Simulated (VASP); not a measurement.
# HfB2: formation energy of interstitial N, part 4 of 6

Wanted: what interstitial N costs in HfB2 and how the lattice relaxes round it. The start is a cell from a database of measured crystal structures.

VASP 6.6.1, plane waves and PAW; the level of theory is named at each step.

So far. Step 4 (Relaxing the atoms): The run ended after 4 ionic steps, 0.006 eV below its first step, once the forces on the free atoms met EDIFFG = -0.03. Step 4 (Relaxing the atoms): Energy at zero smearing: -18.48787 eV.

### Step 5. Reference B

This step: SCAN; plane waves and PAW (B) (VASP 6.6.1).

System of this step: B. The structure is trigonal, space group R-3m (No. 166). Conventional cell: a = 4.898 Å, b = 4.898 Å, c = 12.524 Å, α = 90.00°, β = 90.00°, γ = 120.00°. Nearest to B lie 6 B at 1.67 to 1.80 Å. Nearest to B lie 5 B at 1.77 to 1.80 Å.

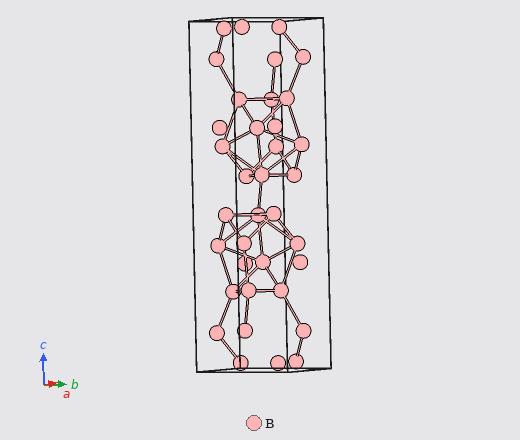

The cell of this step (boron pink). Bonds to atoms that aren't drawn are left out.

B is not exchanged here; its energy serves the host's formation enthalpy.

INCAR reads:

```
SYSTEM = B
PREC = Normal
ENCUT = 400
EDIFF = 1E-05
NELM = 120
ISMEAR = 0
SIGMA = 0.1
LREAL = Auto
ALGO = Normal
METAGGA = SCAN
LASPH = .TRUE.
NBANDS = 30
LORBIT = 11
LWAVE = .FALSE.
LCHARG = .FALSE.
KPAR = 4
IBRION = 2
NSW = 25
ISIF = 3
EDIFFG = -0.02
POTIM = 0.4
```

POSCAR reads:

```
B
1.0
    2.4491963929      1.4140441968      4.1747204365
   -2.4491963929      1.4140441968      4.1747204365
    0.0000000000     -2.8280883935      4.1747204365
B
12
Direct
    0.0099700400      0.6542851200      0.0099700400
    0.0099700400      0.0099700400      0.6542851200
    0.6542851200      0.0099700400      0.0099700400
    0.3457148800      0.9900299600      0.9900299600
    0.9900299600      0.3457148800      0.9900299600
    0.9900299600      0.9900299600      0.3457148800
    0.2205655700      0.6316348300      0.2205655700
    0.2205655700      0.2205655700      0.6316348300
    0.6316348300      0.2205655700      0.2205655700
    0.3683651700      0.7794344300      0.7794344300
    0.7794344300      0.3683651700      0.7794344300
    0.7794344300      0.7794344300      0.3683651700
```

KPOINTS reads:

```
Automatic mesh
0
Gamma
7 7 7
0 0 0
```

PAW data sets: B (PBE family, release 64).

Launch:

```
> mpirun -np 4 vasp_std
```

The program printed:

```text
[banner, memory and clock lines left out]
running    4 mpi-ranks, on    1 nodes
 distrk:  each k-point on    1 cores,    4 groups
 distr:  one band on    1 cores,    1 groups

 POSCAR found type information on POSCAR B
 POSCAR found :  1 types and      12 ions
 [... a notice as in an earlier step ...]

 LDA part: xc-table for (None), standard interpolation
 POSCAR, INCAR and KPOINTS ok, starting setup
 FFT: planning ... GRIDC
 FFT: planning ... GRID_SOFT
 FFT: planning ... GRID
 WAVECAR not read
 entering main loop
       N       E                     dE             d eps       ncg     rms          rms(c)
DAV:   1     0.362010335243E+02    0.36201E+02   -0.14657E+04  2640   0.920E+02
DAV:   2    -0.950426216803E+02   -0.13124E+03   -0.12529E+03  3354   0.193E+02
DAV:   3    -0.994647834310E+02   -0.44222E+01   -0.43881E+01  3464   0.322E+01
DAV:   4    -0.994940269829E+02   -0.29244E-01   -0.29218E-01  3468   0.276E+00
DAV:   5    -0.994943064794E+02   -0.27950E-03   -0.27947E-03  3440   0.260E-01    0.114E+01
DAV:   6    -0.896087240227E+02    0.98856E+01   -0.48129E+00  3046   0.126E+01    0.667E+00
DAV:   7    -0.894920912189E+02    0.11663E+00   -0.23639E+00  3252   0.831E+00    0.217E+00
DAV:   8    -0.895158214368E+02   -0.23730E-01   -0.28557E-01  3118   0.312E+00    0.444E-01
DAV:   9    -0.895175388794E+02   -0.17174E-02   -0.15514E-02  3336   0.729E-01    0.151E-01
DAV:  10    -0.895176990511E+02   -0.16017E-03   -0.14675E-03  3204   0.248E-01    0.457E-02
DAV:  11    -0.895177044860E+02   -0.54349E-05   -0.18700E-04  3396   0.868E-02    0.132E-02
DAV:  12    -0.895177025688E+02    0.19172E-05   -0.34279E-05  3146   0.347E-02
   1 F= -.89517703E+02 E0= -.89517703E+02  d E =-.895177E+02
 curvature:   0.00 expect dE= 0.000E+00 dE for cont linesearch  0.000E+00
 trial: gam= 0.00000 g(F)=  0.438E-03 g(S)=  0.950E-02 ort = 0.000E+00 (trialstep = 0.100E+01)
 search vector abs. value=  0.994E-02
 bond charge predicted
       N       E                     dE             d eps       ncg     rms          rms(c)
DAV:   1    -0.895217147861E+02   -0.40103E-02   -0.80356E-02  2976   0.203E+00    0.156E-01
DAV:   2    -0.895215169276E+02    0.19786E-03   -0.63693E-03  3090   0.666E-01    0.985E-02
DAV:   3    -0.895213691092E+02    0.14782E-03   -0.38632E-04  3226   0.116E-01    0.199E-02
DAV:   4    -0.895213691359E+02   -0.26769E-07   -0.44910E-05  3066   0.396E-02
   2 F= -.89521369E+02 E0= -.89521369E+02  d E =-.366657E-02
[...]
3 F= -.89521644E+02 E0= -.89521644E+02  d E =-.394168E-02
 curvature:  -0.40 expect dE=-0.316E-03 dE for cont linesearch -0.934E-07
 trial: gam= 0.08498 g(F)=  0.788E-03 g(S)=  0.867E-05 ort =-0.484E-04 (trialstep = 0.959E+00)
 search vector abs. value=  0.860E-03
 bond charge predicted
       N       E                     dE             d eps       ncg     rms          rms(c)
DAV:   1    -0.895220570705E+02   -0.40313E-03   -0.27400E-02  2724   0.860E-01    0.395E-02
DAV:   2    -0.895220411766E+02    0.15894E-04   -0.88924E-04  3200   0.192E-01    0.238E-02
DAV:   3    -0.895220281092E+02    0.13067E-04   -0.48488E-05  3372   0.444E-02    0.597E-03
DAV:   4    -0.895220296223E+02   -0.15131E-05   -0.71691E-06  2110   0.151E-02
   4 F= -.89522030E+02 E0= -.89522030E+02  d E =-.385374E-03
 trial-energy change:   -0.000385  1 .order   -0.000382   -0.000760   -0.000005
 step:   0.9651(harm=  0.9651)  dis= 0.00215  next Energy=   -89.522027 (dE=-0.382E-03)
 reached required accuracy - stopping structural energy minimisation
```

Elapsed: 54 s, on 4 MPI ranks of Intel Xeon 6975P-C (Granite Rapids), shared host; peak memory 0.73 GiB; 3.6 min of CPU time.

Parts of OUTCAR (step 5):

```text
   k-points           NKPTS =     44   k-points in BZ     NKDIM =     44   number of bands    NBANDS=     30

   ENCUT  =  400.0 eV  29.40 Ry    5.42 a.u.   8.22  8.22  8.22*2*pi/ulx,y,z

   NELECT =      36.0000    total number of electrons

 E-fermi :   6.3692

 k-point     1 :       0.0000    0.0000    0.0000
  band No.  band energies     occupation
    ...
     14       1.3502      2.00000
     15       4.4862      2.00000
     16       4.9680      2.00000
     17       4.9680      2.00000
     18       5.6054      2.00000
     19       7.5953      0.00000
     20      11.0074      0.00000
     21      11.0074      0.00000
     22      11.0986      0.00000
     23      11.0986      0.00000
    ...

  Total       -0.0343107     -0.0343107      0.0543736      0.0000000      0.0000000      0.0000000
  in kB       -0.6389924     -0.6389924      1.0126383      0.0000000      0.0000000      0.0000000
  external PRESSURE =      -0.0884489 kB  Pullay stress =       0.0000000 kB

 POSITION                                       TOTAL-FORCE (eV/Angst)
 -----------------------------------------------------------------------------------
     -1.57326      0.90832      2.80671         0.009921     -0.005728      0.007356
      0.00000     -1.81665      2.80671        -0.000000      0.011456      0.007356
      1.57326      0.90832      2.80671        -0.009921     -0.005728      0.007356
     -1.57326     -0.90832      9.68513         0.009921      0.005728     -0.007356
      1.57326     -0.90832      9.68513        -0.009921      0.005728     -0.007356
      0.00000      1.81665      9.68513        -0.000000     -0.011456     -0.007356
     -1.00182      0.57840      4.46629        -0.001770      0.001022     -0.000866
      0.00000     -1.15681      4.46629        -0.000000     -0.002044     -0.000866
      1.00182      0.57840      4.46629         0.001770      0.001022     -0.000866
     -1.00182     -0.57840      8.02555        -0.001770     -0.001022      0.000866
      1.00182     -0.57840      8.02555         0.001770     -0.001022      0.000866
      0.00000      1.15681      8.02555        -0.000000      0.002044      0.000866
 -----------------------------------------------------------------------------------
    total drift:                               -0.000000     -0.000000     -0.000000

  FREE ENERGIE OF THE ION-ELECTRON SYSTEM (eV)
  ---------------------------------------------------
  free  energy   TOTEN  =       -89.5220296223 eV

  energy  without entropy=      -89.5220296223  energy(sigma->0) =      -89.52202962

[... 1 part as in an earlier step ...]

[... 15 further parts left out ...]
```

CONTCAR:

```
B
   1.00000000000000
     2.4421609143053575    1.4099822613390862    4.1639466879741835
    -2.4421609143053575    1.4099822613390862    4.1639466879741835
     0.0000000000000000   -2.8199645225787173    4.1639466879742706
  B
    12
Direct
     0.0099469197405578    0.6541561002307220    0.0099469197405578
     0.0099469197405578    0.0099469197405578    0.6541561002307220
     0.6541561002307220    0.0099469197405578    0.0099469197405578
     0.3458438997692779    0.9900530802594421    0.9900530802594422
     0.9900530802594421    0.3458438997692779    0.9900530802594422
     0.9900530802594421    0.9900530802594421    0.3458438997692779
     0.2207964711616698    0.6310167903552155    0.2207964711616698
     0.2207964711616698    0.2207964711616698    0.6310167903552155
     0.6310167903552155    0.2207964711616698    0.2207964711616698
     0.3689832096447844    0.7792035288383303    0.7792035288383303
     0.7792035288383303    0.3689832096447844    0.7792035288383303
     0.7792035288383303    0.7792035288383303    0.3689832096447844
```

The gap is read on the k-mesh alone, so it is an upper bound where the band edges lie off the mesh. The run keeps the 12 symmetry operations of its start, so it cannot find a distortion of lower symmetry.

The steps of the relaxation:

| step | energy less that of the first step (eV) | largest force (eV/Å) | pressure (GPa) | volume (Å³) |
| --- | --- | --- | --- | --- |
| 1 | 0.0000 | 0.0333 | -1.83 | 86.75 |
| 2 | -0.0037 | 0.0720 | 0.48 | 85.92 |
| 3 | -0.0039 | 0.0575 | 0.01 | 86.09 |
| 4 | -0.0043 | 0.0136 | -0.01 | 86.03 |

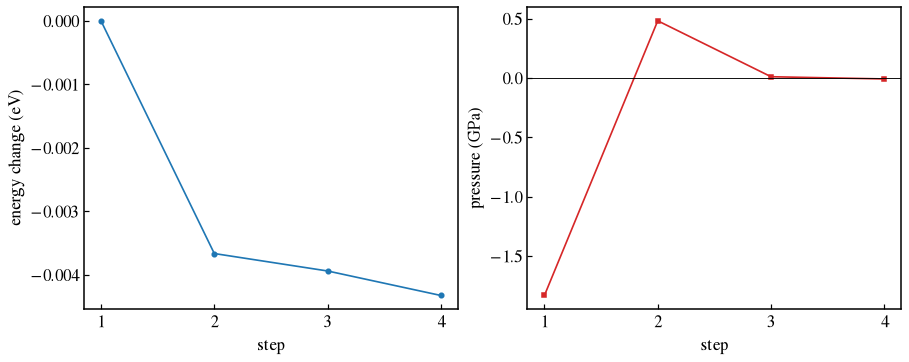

Energy and pressure along the relaxation.

| conventional cell, symmetrised | before | after | change |
| --- | --- | --- | --- |
| a (Å) | 4.898 | 4.884 | -0.3 % |
| b (Å) | 4.898 | 4.884 | -0.3 % |
| c (Å) | 12.524 | 12.492 | -0.3 % |
| volume (Å³/atom) | 7.23 | 7.17 | -0.8 % |

Final coordinates:

```cif
data_structure
_symmetry_space_group_name_H-M 'P 1'
_symmetry_Int_Tables_number 1
_cell_length_a 5.0290
_cell_length_b 5.0290
_cell_length_c 5.0290
_cell_angle_alpha 58.106
_cell_angle_beta 58.106
_cell_angle_gamma 58.106
_cell_volume 86.03
loop_
_atom_site_label
_atom_site_type_symbol
_atom_site_fract_x
_atom_site_fract_y
_atom_site_fract_z
_atom_site_occupancy
B1 B 0.00995 0.65416 0.00995 1
B2 B 0.00995 0.00995 0.65416 1
B3 B 0.65416 0.00995 0.00995 1
B4 B 0.34584 0.99005 0.99005 1
B5 B 0.99005 0.34584 0.99005 1
B6 B 0.99005 0.99005 0.34584 1
B7 B 0.22080 0.63102 0.22080 1
B8 B 0.22080 0.22080 0.63102 1
B9 B 0.63102 0.22080 0.22080 1
B10 B 0.36898 0.77920 0.77920 1
B11 B 0.77920 0.36898 0.77920 1
B12 B 0.77920 0.77920 0.36898 1
```

This step gave:

```yaml
electronic_cycles: 23
electrons: 36
free_energy_toten: -89.5220 eV
fermi_energy: 6.369 eV
metallic: no
gap_on_the_k_mesh: 1.637 eV
least_direct_gap_on_the_k_mesh: 1.990 eV
```

The run ended after 4 ionic steps, 0.004 eV below its first step, once forces and stress met EDIFFG = -0.02.

Energy at zero smearing: -89.52203 eV.

### Step 6. Reference Hf

This step: SCAN; plane waves and PAW (Hf) (VASP 6.6.1).

System of this step: Hf. The structure is hexagonal, space group P6_3/mmc (No. 194). Conventional cell: a = 3.200 Å, b = 3.200 Å, c = 5.062 Å, α = 90.00°, β = 90.00°, γ = 120.00°. Nearest to Hf lie 12 Hf at 3.13 to 3.20 Å.

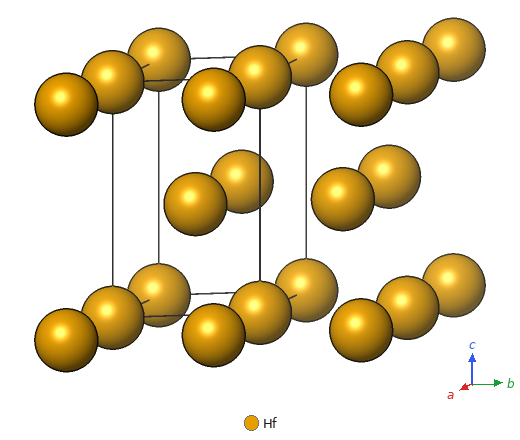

The cell of this step (hafnium orange). 2×2×1 cells are drawn. Some periodic images of atoms are drawn too.

Hf is not exchanged here; its energy serves the host's formation enthalpy.

Changes to INCAR since step 5:

```diff
@@ -1,2 +1,2 @@
-SYSTEM = B
+SYSTEM = Hf
 PREC = Normal
@@ -5,3 +5,3 @@
 NELM = 120
-ISMEAR = 0
+ISMEAR = 1
 SIGMA = 0.1
@@ -11,3 +11,3 @@
 LASPH = .TRUE.
-NBANDS = 30
+NBANDS = 10
 LORBIT = 11
```

POSCAR reads:

```
Hf
1.0
    3.2000000000      0.0000000000      0.0000000000
   -1.6000000000      2.7712812921      0.0000000000
    0.0000000000      0.0000000000      5.0624000000
Hf
2
Direct
    0.0000000000      0.0000000000      0.0000000000
    0.3333333333      0.6666666667      0.5000000000
```

KPOINTS reads:

```
Automatic mesh
0
Gamma
10 10 5
0 0 0
```

PAW data sets: Hf (PBE family, release 64).

Launch:

```
> mpirun -np 4 vasp_std
```

The program printed:

```text
[banner, memory and clock lines left out]
running    4 mpi-ranks, on    1 nodes
 distrk:  each k-point on    1 cores,    4 groups
 distr:  one band on    1 cores,    1 groups

 POSCAR found type information on POSCAR Hf
 POSCAR found :  1 types and       2 ions
 [... a notice as in an earlier step ...]

 [... a notice as in an earlier step ...]

 LDA part: xc-table for (None), standard interpolation
 POSCAR, INCAR and KPOINTS ok, starting setup
 FFT: planning ... GRIDC
 FFT: planning ... GRID_SOFT
 FFT: planning ... GRID
 WAVECAR not read
 entering main loop
       N       E                     dE             d eps       ncg     rms          rms(c)
DAV:   1    -0.107159919806E+03   -0.10716E+03   -0.26341E+03   840   0.523E+02
DAV:   2    -0.124640995843E+03   -0.17481E+02   -0.16861E+02  1314   0.764E+01
DAV:   3    -0.125269318100E+03   -0.62832E+00   -0.62116E+00  1202   0.130E+01
DAV:   4    -0.125275367634E+03   -0.60495E-02   -0.60417E-02  1326   0.122E+00
DAV:   5    -0.125275406297E+03   -0.38663E-04   -0.38656E-04  1180   0.625E-02    0.104E+01
DAV:   6    -0.125748261540E+03   -0.47286E+00   -0.22610E-01   948   0.488E+00    0.646E+00
DAV:   7    -0.125541988144E+03    0.20627E+00   -0.70332E-01   980   0.590E+00    0.207E+00
DAV:   8    -0.125538993937E+03    0.29942E-02   -0.16141E-02   980   0.937E-01    0.698E-01
DAV:   9    -0.125539635299E+03   -0.64136E-03   -0.24100E-03  1204   0.330E-01    0.395E-01
DAV:  10    -0.125539411697E+03    0.22360E-03   -0.98106E-04  1012   0.223E-01    0.583E-02
DAV:  11    -0.125539414172E+03   -0.24750E-05   -0.13767E-05  1288   0.292E-02
   1 F= -.12553941E+03 E0= -.12553983E+03  d E =-.125539E+03
 curvature:   0.00 expect dE= 0.000E+00 dE for cont linesearch  0.000E+00
 trial: gam= 0.00000 g(F)=  0.106E-47 g(S)=  0.138E+00 ort = 0.000E+00 (trialstep = 0.100E+01)
 search vector abs. value=  0.138E+00
 bond charge predicted
       N       E                     dE             d eps       ncg     rms          rms(c)
DAV:   1    -0.125547006087E+03   -0.75944E-02   -0.19511E+00   840   0.108E+01    0.238E+00
DAV:   2    -0.125559365141E+03   -0.12359E-01   -0.80626E-02   912   0.301E+00    0.148E+00
DAV:   3    -0.125553305937E+03    0.60592E-02   -0.10264E-02  1000   0.718E-01    0.130E-01
DAV:   4    -0.125553257251E+03    0.48686E-04   -0.31031E-04  1250   0.152E-01    0.311E-02
DAV:   5    -0.125553280622E+03   -0.23371E-04   -0.75305E-06   832   0.167E-02    0.174E-02
DAV:   6    -0.125553290678E+03   -0.10056E-04   -0.42218E-06   506   0.124E-02    0.153E-03
DAV:   7    -0.125553289592E+03    0.10864E-05   -0.52039E-07   486   0.488E-03
   2 F= -.12555329E+03 E0= -.12555334E+03  d E =-.138754E-01
[...]
3 F= -.12557869E+03 E0= -.12557857E+03  d E =-.392760E-01
[...]
4 F= -.12557871E+03 E0= -.12557860E+03  d E =-.393000E-01
 curvature:  -0.27 expect dE=-0.930E-04 dE for cont linesearch -0.104E-06
 ZBRENT: accuracy reached
 trial: gam= 0.00080 g(F)=  0.123E-45 g(S)=  0.340E-03 ort = 0.230E-03 (trialstep = 0.909E+00)
 search vector abs. value=  0.341E-03
 bond charge predicted
       N       E                     dE             d eps       ncg     rms          rms(c)
DAV:   1    -0.125578843370E+03   -0.12900E-03   -0.76037E-03   840   0.538E-01    0.248E-02
DAV:   2    -0.125578830487E+03    0.12883E-04   -0.55308E-05  1290   0.447E-02    0.140E-02
DAV:   3    -0.125578829229E+03    0.12580E-05   -0.57645E-06   710   0.195E-02
   5 F= -.12557883E+03 E0= -.12557869E+03  d E =-.115066E-03
 trial-energy change:   -0.000115  1 .order   -0.000178   -0.000310   -0.000046
 step:   1.0686(harm=  1.0686)  dis= 0.00000  next Energy=  -125.578896 (dE=-0.182E-03)
 reached required accuracy - stopping structural energy minimisation
```

Run time: 15 s. Hardware: 4 MPI ranks; peak memory 0.51 GiB; 56 s of CPU time.

OUTCAR, selected parts (step 6):

```text
   k-points           NKPTS =     42   k-points in BZ     NKDIM =     42   number of bands    NBANDS=     10

   ENCUT  =  400.0 eV  29.40 Ry    5.42 a.u.   5.22  5.22  8.26*2*pi/ulx,y,z

   NELECT =       8.0000    total number of electrons

 E-fermi :   5.3643

 k-point     1 :       0.0000    0.0000    0.0000
  band No.  band energies     occupation
      1      -2.5939      2.00000
      2       1.3426      2.00000
      3       6.2995     -0.00000
      4       6.6596     -0.00000
      5       6.6596     -0.00000
      6       7.0345     -0.00000
      7       7.5863      0.00000
    ...

  Total       -0.0042331     -0.0042331     -0.0305895      0.0000000      0.0000000     -0.0000000
  in kB       -0.1586042     -0.1586042     -1.1461149      0.0000000      0.0000000     -0.0000000
  external PRESSURE =      -0.4877744 kB  Pullay stress =       0.0000000 kB

 POSITION                                       TOTAL-FORCE (eV/Angst)
 -----------------------------------------------------------------------------------
     -1.57803      2.73323      0.00000        -0.000000      0.000000      0.000000
     -0.00000      1.82215      2.47858         0.000000     -0.000000      0.000000
 -----------------------------------------------------------------------------------
    total drift:                                0.000001     -0.000001     -0.000000

  FREE ENERGIE OF THE ION-ELECTRON SYSTEM (eV)
  ---------------------------------------------------
  free  energy   TOTEN  =      -125.5788292294 eV

  energy  without entropy=     -125.5784233605  energy(sigma->0) =     -125.57869394

[... 1 part as in an earlier step ...]

[... 15 further parts left out ...]
```

CONTCAR:

```
Hf
   1.00000000000000
     3.1560625898537658    0.0000000000000000    0.0000000000000000
    -1.5780312949268829    2.7332303787372858    0.0000000000000000
     0.0000000000000000    0.0000000000000000    4.9571611842001690
  Hf
     2
Direct
     0.0000000000000000    1.0000000000000000    0.0000000000000000
     0.3333333332999970    0.6666666667000030    0.5000000000000000
```

Relaxation path:

| step | energy less that of the first step (eV) | largest force (eV/Å) | pressure (GPa) | volume (Å³) |
| --- | --- | --- | --- | --- |
| 1 | 0.0000 | 0.0000 | -5.48 | 44.89 |
| 2 | -0.0139 | 0.0000 | 5.23 | 41.02 |
| 3 | -0.0393 | 0.0000 | 0.18 | 42.69 |
| 4 | -0.0393 | 0.0000 | 0.03 | 42.75 |
| 5 | -0.0394 | 0.0000 | -0.05 | 42.76 |

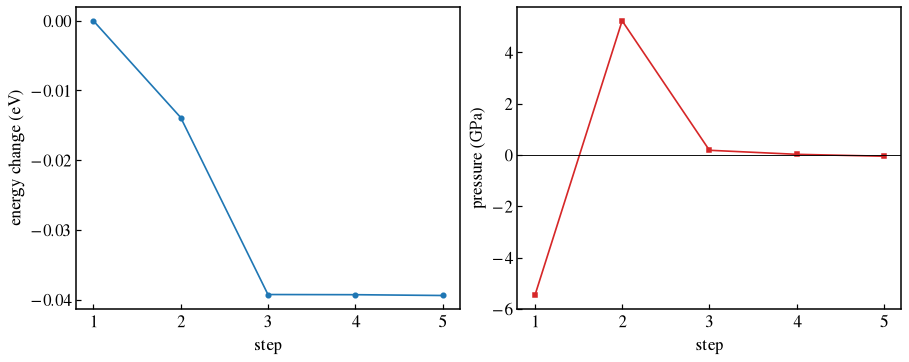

Energy and pressure along the relaxation.

| conventional cell, symmetrised | before | after | change |
| --- | --- | --- | --- |
| a (Å) | 3.200 | 3.156 | -1.4 % |
| b (Å) | 3.200 | 3.156 | -1.4 % |
| c (Å) | 5.062 | 4.957 | -2.1 % |
| volume (Å³/atom) | 22.45 | 21.38 | -4.7 % |

The relaxed structure:

```xyz
2
Lattice="3.1561 0.0000 0.0000 -1.5780 2.7332 0.0000 0.0000 0.0000 4.9572" Properties=species:S:1:pos:R:3 pbc="T T T"
Hf    0.0000    0.0000    0.0000
Hf    0.0000    1.8222    2.4786
```

This step gave:

```
electronic cycles       : 27
electrons               : 8
free energy (TOTEN)     : -125.5788 eV
energy at zero smearing : -125.5787 eV
Fermi energy            : 5.364 eV
metallic                : yes
```

The run ended after 5 ionic steps, 0.039 eV below its first step, once forces and stress met EDIFFG = -0.02.

Energy at zero smearing: -125.57869 eV.

[end of part 4 of 6]

[Lines on the potential files, build, host, timing and source positions are cut from VASP's logs without a mark.]

[Logs are printed without paths, hosts, clocks, repeated set-up lines and the standing remarks that a program may print on its own settings, such as how far it seeks lower states.]

[Hosts, paths, dates, database ids (printed as entryN), source tags and the programs' standing remarks are cut or masked in the printed files.]

[Runs that stopped without an error message from VASP are left out.]

[In band tables of VASP the shares of atoms and orbitals are scaled to a sum of 1 inside the atoms' spheres.]
